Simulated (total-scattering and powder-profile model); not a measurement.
# How small particles of AsP scatter

AsP (space group C2/m, No. 12); a = 11.301 Å, b = 3.513 Å, c = 4.651 Å and β = 92.3° (computed by DFT). The scattering of neutrons by spheres cut from this crystal, 1, 1.6 and 3 nm across, was summed over all pairs of atoms (Debye's formula). The particles keep the crystal's positions; real surfaces would relax.

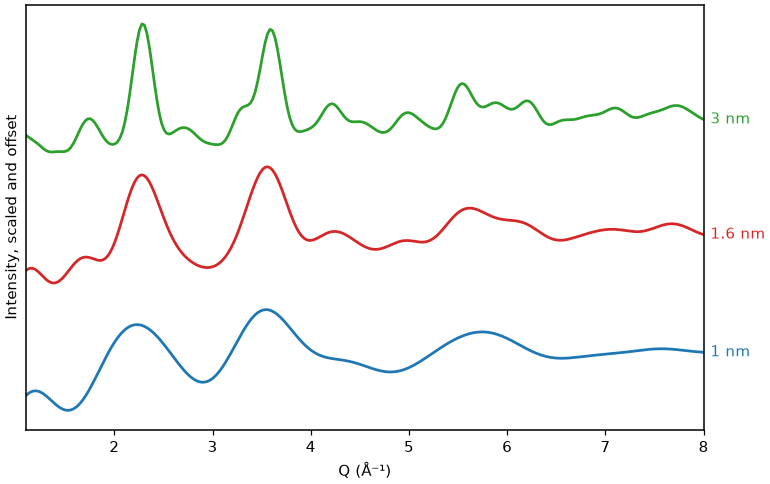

The strongest peak of the largest particle stands at 2.28 Å⁻¹. Its width at half height, counted from the valleys beside it, shrinks from 0.73 Å⁻¹ at 1 nm to 0.23 Å⁻¹ at 3 nm. A sphere of diameter D gives peaks about 7/D wide, 0.23 Å⁻¹ for 3 nm. The smallest particle has only 21 atoms, the largest 621. With so few, the lines of the crystal become broad humps. The run says nothing on whether this crystal structure is the stable one.

Measured cost of a run of the study that this comes from (pymatgen, X-ray powder pattern, AsP): 1.4 s on 1 thread of Arm Neoverse V1, shared host.
